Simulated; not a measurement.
# The (100) face of bcc Mo (8-atom slab): surface electronic structure, part 2 of 3

Wanted: the bands by layer, the work function or ionisation potential, and valence spectra of the (100) face of bcc Mo (8-atom slab).

DFT, PBEsol, plane-wave PAW, default files, scalar-relativistic.

So far, work function, upper face (eV): step 3 (relaxation) 3.95.

## Step 4: Layer-resolved bands, DOS and potential

This is the main run. States are solved along the surface zone's path and weighed by where they lie along the normal, since photoemission sees the top layers.

File input.yaml:

```yaml
crystal:
  lattice:
    - [3.14683, 0.0, 0.0]
    - [0.0, 3.14683, 0.0]
    - [0.0, 0.0, 24.013905]
  atoms:
    - { symbol: Mo, position: [1.0, 1.0, 0.7195441917] }
    - { symbol: Mo, position: [0.5, 0.5, 0.6636009094] }
    - { symbol: Mo, position: [1.0, 1.0, 0.5957667953] }
    - { symbol: Mo, position: [0.5, 0.5, 0.532760499] }
    - { symbol: Mo, position: [1.0, 1.0, 0.467239501] }
    - { symbol: Mo, position: [0.5, 0.5, 0.4042332047] }
    - { symbol: Mo, position: [1.0, 1.0, 0.3363990906] }
    - { symbol: Mo, position: [0.5, 0.5, 0.2804558083] }
kpoints:
  mp_grid: { grid: [12, 12, 1] }
scf:
  occupations: { method: fermi_dirac, width: 0.05 }
  n_extra_bands: 9
hamiltonian:
  xc: pbesol
  pseudopotentials: { kind: paw }
output:
  forces: true
  write_potential: true
  volumetric_format: []
  dos:
    projected: true
    de: 0.05
    e_range: [-30, 12]
    method: { smearing: { sigma: 0.15, scheme: gaussian } }
  eigenstates:
    kpoints:
      - [0.5, 0.5, 0.0]
      - [0.475, 0.475, 0.0]
      - [0.45, 0.45, 0.0]
      - [0.425, 0.425, 0.0]
      - [0.4, 0.4, 0.0]
      - [0.375, 0.375, 0.0]
      # [... 40 more points ...]
      - [0.5, 0.42857143, 0.0]
      - [0.5, 0.46428571, 0.0]
    e_range: [-8.0, 4.0]
    unfold:
      supercell_matrix: [[1, 0, 0], [0, 1, 0], [0, 0, 1]]
      layers:
        axis: 3
        edges: [0.113885, 0.370316, 0.410139, 0.589861, 0.629683, 0.886114]
```

On the command line:

```sh
$ dft run input.yaml --threads 8 --pin off --max-ram 23552MiB --backend cpu --events-out ev --progress --plain --runs-dir out
```

Numbers of over 12 decimals in the logs are rounded to 6 here.

What it wrote:

```text
[...]
Crystal: 8 atoms, lattice volume = 237.799 Å³
Basis set: ecut = 420 eV, 4697 PW (Γ), exchange–correlation on 48×48×324 points (8 copies of the dense FFT grid, shifted against one another)
Bands: 65, of which v1, the nominal top of the filled ones, is band 56 counted from 1 (55 counted from 0)
Symmetry: 16 space group operations
[...]
k-points: 28 of 144
[...]
SCF iter   1: F=—  HF=-39175.422429 eV  |F-HF|=—  |Δ(HF+E_count)|=         —  Δρ=8.12e-3  dr2=4.41e-1  ethr=1.77e-3  ⟨swp⟩=9.0  Hψ=8486  notcnv=0
[...]
SCF iter   8: F=-39175.384075 eV  HF=-39175.384075 eV  |F-HF|=5.16e-8  |Δ(HF+E_count)|=   2.22e-7  Δρ=3.95e-6  dr2=8.51e-8  ethr=8.93e-11  ⟨swp⟩=15.9  Hψ=16780  notcnv=0
SCF 1 converged in 8 iterations: F = -39175.384075 eV  dr2 = 8.51e-8
[...]
SCF converged after 8 iterations
Free energy (F): -39175.384075 eV
[...]
Internal energy: -39175.326400 eV  (E = F + TS)
E sigma→0 (E₀):  -39175.355237 eV
Entropy (-TS):   -0.057676 eV (-7.209 meV/atom)
Fermi energy:    9.143058 eV
[...]
--- Forces (eV/Å), atoms counted from 1 ---
  atom   1  Mo     0.00000000     0.00000000     0.06597487
  atom   2  Mo    -0.00000000     0.00000000    -0.01110193
  atom   3  Mo     0.00000000     0.00000000    -0.07265659
  atom   4  Mo    -0.00000000     0.00000000     0.32748590
  atom   5  Mo    -0.00000000     0.00000000    -0.32748590
  atom   6  Mo     0.00000000     0.00000000     0.07265659
  atom   7  Mo    -0.00000000     0.00000000     0.01110193
  atom   8  Mo     0.00000000     0.00000000    -0.06597487
  max |Σ_I F_I| component: 5.05e-28 eV/Å
--- Band table (eV; the first three rows and the last of 28) ---
  k-point 0: bands = [... 52 lower, 8.2774, 8.6250, 8.7220, 8.7220, 9.0983, 9.1212, 9.1287, 9.2907, ... 5 higher]
  k-point 1: bands = [... 52 lower, 8.5096, 8.6497, 8.7213, 8.8763, 8.9990, 9.0688, 9.2373, 9.3416, ... 5 higher]
  k-point 2: bands = [... 52 lower, 8.4301, 8.5808, 8.5973, 8.9899, 9.1420, 9.3942, 9.6148, 9.7452, ... 5 higher]
  k-point 27: bands = [... 52 lower, 9.4900, 9.4900, 10.5759, 10.5759, 11.0198, 11.0198, 11.3159, 11.3159, ... 5 higher]
```

Wall time 11 s (8 threads of Arm Neoverse V1, shared host); peak memory 1.2 GiB; 81 s of CPU time.

This step gave:

```
free energy                                    : -39175.3841 eV
energy at zero smearing                        : -39175.3552 eV
smearing term TS                               : 0.05768 eV
Fermi energy                                   : 9.143 eV
zero of energy                                 : Fermi level
share of occupied states in no projected shell : 0.0114 of the occupied states in the window
DOS at the Fermi level                         : 7.027 states/eV/cell
work function, upper face                      : 3.943 eV
work function, lower face                      : 3.943 eV
```

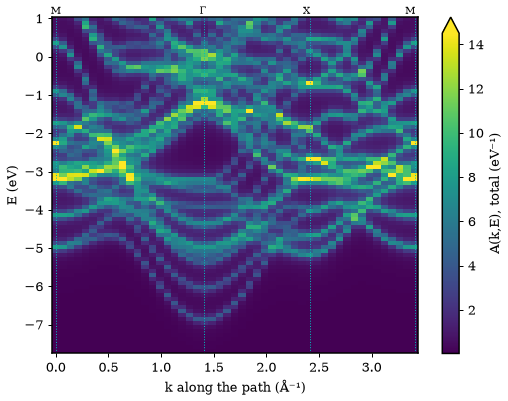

A(k,E), total over k along the path and E. Zero: Fermi level.

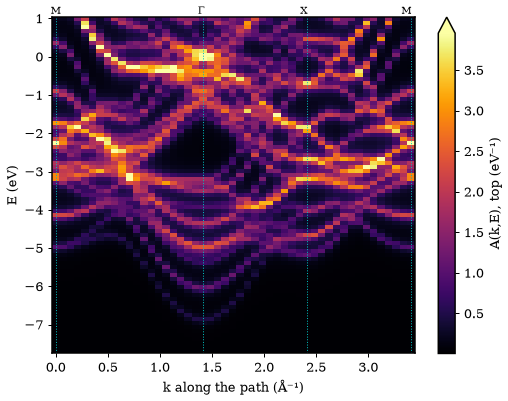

A(k,E), top over k along the path and E. Zero: Fermi level.

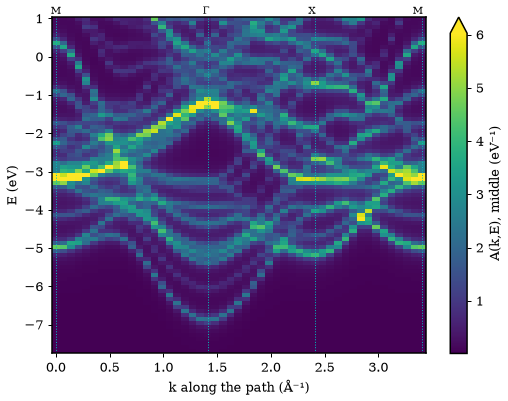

A(k,E), middle over k along the path and E. Zero: Fermi level.

Peaks of A(k,E) at the labelled points: for each region the eleven nearest the zero at most, each over 6 % of that point's highest, and the highest may be left out; weight and spread sum the levels within three half widths or 0.3 eV, so near peaks share levels. Peaks of the spectral function, the first 40 of 78 rows:

| point | weight on | E (eV) | A (1/eV) | weight near the peak | rms spread of levels (eV) |
| --- | --- | --- | --- | --- | --- |
| M | total | -4.16 | 8.271 | 2 | 0 |
| M | total | -3.18 | 20.09 | 6 | 0.04 |
| M | total | -2.82 | 9.51 | 2 | 0 |
| M | total | -2.26 | 15.67 | 4 | 0.019 |
| M | total | -1.76 | 8.572 | 2 | 0 |
| M | total | -0.92 | 8.1 | 2 | 0 |
| M | total | 0.34 | 8.083 | 2 | 0 |
| M | top | -4.16 | 2.278 | 0.558 | 0 |
| M | top | -3.14 | 3.617 | 0.971 | 0.032 |
| M | top | -2.82 | 2.313 | 0.496 | 0 |
| M | top | -2.26 | 5.293 | 1.362 | 0.019 |
| M | top | -1.76 | 3.177 | 0.752 | 0 |
| M | top | -0.92 | 2.317 | 0.571 | 0 |
| M | top | 0.34 | 1.631 | 0.399 | 0 |
| M | middle | -4.16 | 1.54 | 0.35 | 0 |
| M | middle | -3.2 | 10.22 | 3.143 | 0.042 |
| M | middle | -2.84 | 3.267 | 1.489 | 0.151 |
| M | middle | -2.26 | 3.302 | 0.821 | 0.019 |
| M | middle | -1.76 | 1.657 | 0.374 | 0 |
| M | middle | -0.92 | 2.424 | 0.599 | 0 |
| M | middle | 0.34 | 3.757 | 0.939 | 0 |
| Γ | total | -3.92 | 4.577 | 1 | 0 |
| Γ | total | -3.48 | 5.063 | 3 | 0.116 |
| Γ | total | -3.24 | 8.216 | 3 | 0.116 |
| Γ | total | -1.54 | 5.525 | 2 | 0.121 |
| Γ | total | -1.2 | 17.92 | 6 | 0.076 |
| Γ | total | -0.86 | 10.23 | 3 | 0.089 |
| Γ | total | -0.44 | 10.81 | 3 | 0.046 |
| Γ | total | -0.02 | 13.87 | 5 | 0.086 |
| Γ | total | 0.14 | 10.99 | 6 | 0.149 |
| Γ | total | 0.38 | 5.625 | 3 | 0.11 |
| Γ | top | -3.92 | 0.922 | 0.187 | 0 |
| Γ | top | -3.48 | 1.891 | 0.906 | 0.124 |
| Γ | top | -3.24 | 2.094 | 0.906 | 0.124 |
| Γ | top | -1.54 | 0.909 | 0.34 | 0.12 |
| Γ | top | -1.16 | 2.485 | 1.566 | 0.159 |
| Γ | top | -1.06 | 2.544 | 1.566 | 0.159 |
| Γ | top | -0.86 | 2.994 | 0.982 | 0.092 |
| Γ | top | -0.42 | 3.765 | 1.021 | 0.044 |
| Γ | top | -0.02 | 5.661 | 1.924 | 0.082 |

The DOS has structure finer than the step of the table below, so its rows give means over 0.5 eV, whole bins alone (the curve runs from -8.72 to 0.775 eV). Peaks (eV: height): total -3.92: 11.4, -3.12: 13.9, -1.62: 11.7, -0.42: 10.5; Mo 4d -3.92: 9.52, -3.12: 13.0, -1.62: 10.1, -0.42: 9.64; Mo 5s -4.72: 2.11, -3.83: 1.76, -3.33: 1.09, -1.52: 1.33; Mo 5p* -3.12: 0.229, -1.73: 0.366, -0.03: 0.400, 0.38: 0.375.

* holds the states left over by the projection beside any projected weight of its own. DOS against E, zero at the Fermi level; means over each step; values in states/eV/cell:

| E (eV) | total | Mo 4d | Mo 5s | Mo 5p* |
| --- | --- | --- | --- | --- |
| -7.5 | 3.4e-5 | 0 | 3.3e-5 | 0 |
| -7.0 | 0.0854 | 3.3e-4 | 0.0840 | 0.00101 |
| -6.5 | 0.306 | 0.00404 | 0.296 | 0.00587 |
| -6.0 | 0.540 | 0.0208 | 0.504 | 0.0150 |
| -5.5 | 1.06 | 0.266 | 0.767 | 0.0304 |
| -5.0 | 4.78 | 3.33 | 1.38 | 0.0773 |
| -4.5 | 7.88 | 6.24 | 1.52 | 0.127 |
| -4.0 | 9.79 | 8.28 | 1.34 | 0.168 |
| -3.5 | 9.23 | 8.07 | 1.01 | 0.158 |
| -3.0 | 13.0 | 12.3 | 0.487 | 0.221 |
| -2.5 | 10.1 | 9.58 | 0.344 | 0.194 |
| -2.0 | 9.62 | 8.72 | 0.641 | 0.254 |
| -1.5 | 10.3 | 8.85 | 1.11 | 0.347 |
| -1.0 | 6.25 | 5.19 | 0.750 | 0.311 |
| -0.5 | 9.03 | 8.19 | 0.575 | 0.267 |
| 0.0 | 7.11 | 6.22 | 0.566 | 0.324 |
| 0.5 | 6.03 | 5.18 | 0.559 | 0.290 |

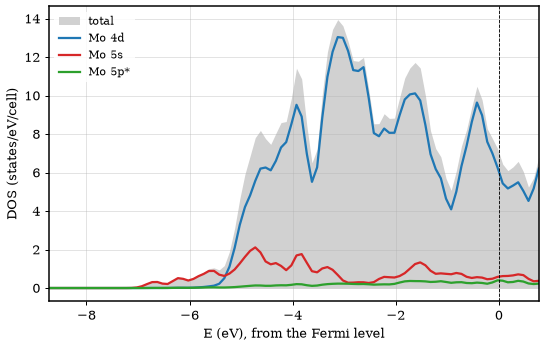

DOS against E.

This run's widths, added to any smearing of the DOS itself: Gaussian 0.15 eV, Lorentzian 0.1 eV. The intensity by binding energy, zero at the Fermi level; values in % of the maximum within 13 eV:

| binding energy (eV) | 21.2 eV | 40.8 eV | 1486.7 eV | 8047.8 eV |
| --- | --- | --- | --- | --- |
| -1 | 0.867 | 0.937 | 0.868 | 0.941 |
| 0 | 29.3 | 32.5 | 29.1 | 30.2 |
| 1 | 42.5 | 45.0 | 43.6 | 55.4 |
| 2 | 70.1 | 72.0 | 70.5 | 71.5 |
| 3 | 98.9 | 99.2 | 98.7 | 87.7 |
| 4 | 67.7 | 66.8 | 70.4 | 92.0 |
| 5 | 27.7 | 26.6 | 31.1 | 63.6 |
| 6 | 1.08 | 1.13 | 2.36 | 16.3 |
| 7 | 0.388 | 0.399 | 0.607 | 2.98 |
| 8 | 0.223 | 0.226 | 0.241 | 0.415 |

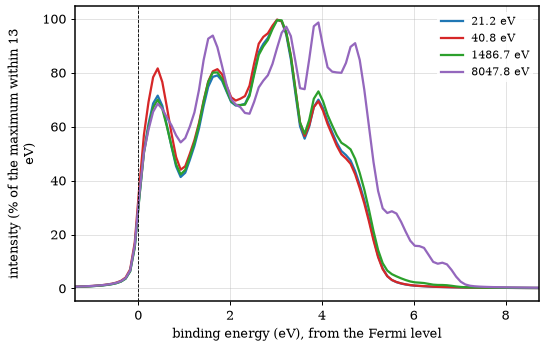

Intensity, plotted against binding energy.

Maxima picked by a test of local sharpness, so broad peaks and shoulders can be missing; peaks within 0.45 eV of a curve's cut are left out. Valence peaks, by row:

| photon energy (eV) | binding energy (eV) | height (% of the maximum within 13 eV) | main shell | its share (%) |
| --- | --- | --- | --- | --- |
| 21.2 | 3.9 | 70.22 | Mo 4d | 99.76 |
| 21.2 | 3.05 | 100 | Mo 4d | 99.89 |
| 21.2 | 1.7 | 79.22 | Mo 4d | 99.77 |
| 21.2 | 0.4 | 71.68 | Mo 4d | 99.84 |
| 40.8 | 3.9 | 69.74 | Mo 4d | 99.51 |
| 40.8 | 3.05 | 100 | Mo 4d | 99.85 |
| 40.8 | 1.7 | 81.46 | Mo 4d | 99.69 |
| 40.8 | 0.4 | 81.92 | Mo 4d | 99.83 |
| 1487 | 3.9 | 73.36 | Mo 4d | 94.14 |
| 1487 | 3.1 | 100 | Mo 4d | 98.04 |
| 1487 | 1.7 | 80.46 | Mo 4d | 96.15 |
| 1487 | 0.4 | 70.15 | Mo 4d | 97.55 |
| 8048 | 6.65 | 9.601 | Mo 5s | 95.99 |
| 8048 | 5.55 | 28.76 | Mo 5s | 92.42 |
| 8048 | 4.7 | 91.64 | Mo 5s | 63.87 |
| 8048 | 3.9 | 100 | Mo 4d | 51.01 |
| 8048 | 3.2 | 97.17 | Mo 4d | 71.54 |
| 8048 | 1.6 | 94.36 | Mo 4d | 59.57 |
| 8048 | 0.45 | 68.57 | Mo 4d | 72.85 |

The planar mean, electrostatic potential oscillates, so the rows of the table below give means over windows of 1.48 Å about each position, cut where the curve ends. Its maxima inside the range that stand out by 2 % of the span (Å: eV): 7.4: -13.0, 8.9: -7.94, 10.5: -9.99, 12.0: -8.84, 13.5: -9.99, 15.1: -7.94, 16.6: -13.0. Its minima: 6.8: -16.3, 8.0: -16.5, 9.8: -16.2, 11.3: -16.3, 12.7: -16.3, 14.2: -16.2, 16.0: -16.5, 17.2: -16.3.

From the Fermi level. The planar mean, electrostatic potential by z; means over each step:

| z (Å) | planar mean, electrostatic potential (eV) |
| --- | --- |
| 0.74 | 3.94 |
| 2.22 | 3.94 |
| 3.70 | 3.88 |
| 5.18 | 2.14 |
| 6.66 | -12.4 |
| 8.14 | -13.5 |
| 9.62 | -12.9 |
| 11.10 | -13.2 |
| 12.58 | -12.9 |
| 14.06 | -13.1 |
| 15.54 | -12.5 |
| 17.02 | -14.1 |
| 18.50 | -0.0335 |
| 19.98 | 3.81 |
| 21.46 | 3.94 |
| 22.94 | 3.94 |

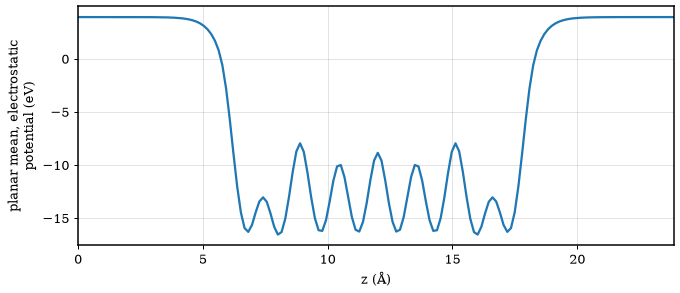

Planar mean, electrostatic potential against z.

Shapes are the site's partial DOS without matrix elements, which overweights lines from ligand s bands. Intensity, Mo L-beta2 against emission energy less the core level's binding energy, zero at the Fermi level; read off at these points:

| emission energy less the core level's binding energy (eV) | intensity, Mo L-beta2 (% of the unpolarised maximum) |
| --- | --- |
| -8.0 | 6.61 |
| -7.0 | 11.0 |
| -6.0 | 21.9 |
| -5.0 | 48.2 |
| -4.0 | 80.3 |
| -3.0 | 99.1 |
| -2.7 | 99.9 |
| -2.0 | 94.3 |
| -1.0 | 75.9 |
| 0.0 | 48.1 |
| 1.0 | 21.4 |

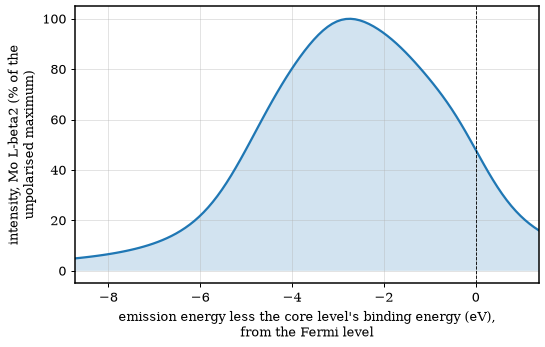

Intensity, Mo L-beta2 against emission energy less the core level's binding energy.

Shapes are the site's partial DOS without matrix elements, which overweights lines from ligand s bands. Emission peaks, by row:

| line | energy (eV) | height (%) |
| --- | --- | --- |
| Mo L-beta2 | -2.75 | 100 |

The spectra weight each projected shell by its atomic cross section (Dirac–Hartree–Slater) and angular factor, for linear light with the analyser at 10° from the polarisation. Broadening, on top of any smearing of the DOS itself: a Gaussian of 0.15 eV and a Lorentzian of 0.1 eV plus 0 times the binding energy (full widths), Fermi edge at 20 K. Each atom is damped by exp[−depth/(λ cos θ)], θ = 0° from the normal, λ from the universal curve. Curves are cut 10 eV under the photon energy, above any shell that the free atom's threshold puts out of reach, or at the lower edge of the window: 8.8 eV at 21.2 eV, 8.8 eV at 40.8 eV, 8.8 eV at 1486.7 eV and 8.8 eV at 8047.8 eV. A star in tables and legends marks shells that hold the states left over by the projection (1.1 % of the filled ones), a stand-in for orbitals that the files don't project on. Dipole terms alone, which is rough above 3 keV; no background, satellites or final-state effects.

Share of each shell in the spectrum's area (%), by photon energy:

| shell | 21.2 eV | 40.8 eV | 1486.7 eV | 8047.8 eV |
| --- | --- | --- | --- | --- |
| Mo 5s | 0.1 | 0.3 | 4.4 | 41.8 |
| Mo 4d | 99.8 | 99.6 | 95.3 | 57.1 |

Regions along c: top from 15.1 to 21.3 Å, middle from 9.8 to 14.2 Å.

States with weight above 0.08 nearest the zero at M of the zone, within the window kept, -6.9 to 1.1 eV (levels that the program groups as degenerate share a row):

| E (eV) | weight, total | weight, top | weight, middle |
| --- | --- | --- | --- |
| -4.16 | 2.00 | 0.56 | 0.35 |
| -3.23 | 2.00 | 0.11 | 1.50 |
| -3.17 | 2.00 | 0.33 | 0.81 |
| -3.13 | 2.00 | 0.53 | 0.84 |
| -2.83 | 2.00 | 0.50 | 0.65 |
| -2.28 | 2.00 | 0.67 | 0.37 |
| -2.25 | 2.00 | 0.69 | 0.45 |
| -1.76 | 2.00 | 0.75 | 0.37 |
| -0.93 | 2.00 | 0.57 | 0.60 |
| 0.35 | 2.00 | 0.40 | 0.94 |

States with weight above 0.08 nearest the zero at Γ of the zone, within the window kept, -6.9 to 1.1 eV (levels that the program groups as degenerate share a row):

| E (eV) | weight, total | weight, top | weight, middle |
| --- | --- | --- | --- |
| -1.17 | 2.00 | 0.32 | 0.82 |
| -1.05 | 1.00 | 0.37 | 0.10 |
| -0.87 | 2.00 | 0.61 | 0.50 |
| -0.52 | 1.00 | 0.29 | 0.41 |
| -0.42 | 2.00 | 0.73 | 0.39 |
| -0.04 | 1.00 | 0.29 | 0.37 |
| -0.02 | 1.00 | 0.49 | 0.01 |
| -0.01 | 1.00 | 0.49 | 0.00 |
| 0.15 | 2.00 | 0.65 | 0.49 |
| 0.38 | 1.00 | 0.14 | 0.44 |

States with weight above 0.08 nearest the zero at X of the zone, within the window kept, -6.9 to 1.1 eV (levels that the program groups as degenerate share a row):

| E (eV) | weight, total | weight, top | weight, middle |
| --- | --- | --- | --- |
| -3.24 | 2.00 | 0.28 | 1.09 |
| -3.17 | 2.00 | 0.69 | 0.44 |
| -2.70 | 2.00 | 0.63 | 0.33 |
| -2.65 | 2.00 | 0.30 | 0.95 |
| -1.92 | 2.00 | 0.60 | 0.33 |
| -1.84 | 2.00 | 0.62 | 0.72 |
| -0.73 | 2.00 | 0.61 | 0.67 |
| -0.70 | 2.00 | 0.44 | 0.71 |
| 0.12 | 2.00 | 0.35 | 0.95 |
| 0.47 | 2.00 | 0.56 | 0.61 |

The largest force component on a free atom is 0.073 eV/Å, so the geometry isn't quite at rest for these settings. At the Fermi level the DOS is 7.03 states/eV a cell, and on the broadened curves Mo 4d holds 86 % of the total there.

(Part 2 of 3 ends here.)

[Logs are printed without paths, hosts, clocks, repeated set-up lines and the standing remarks that a program may print on its own settings, such as how far it seeks lower states.]

[Hosts, paths, dates, database ids (printed as entryN), source tags and the programs' standing remarks are cut or masked in the printed files.]

[Maps of the electrostatic potential energy from the program leave out the sawtooth potential of an applied field or a dipole correction, so their vacuum need not be flat; work functions include it.]
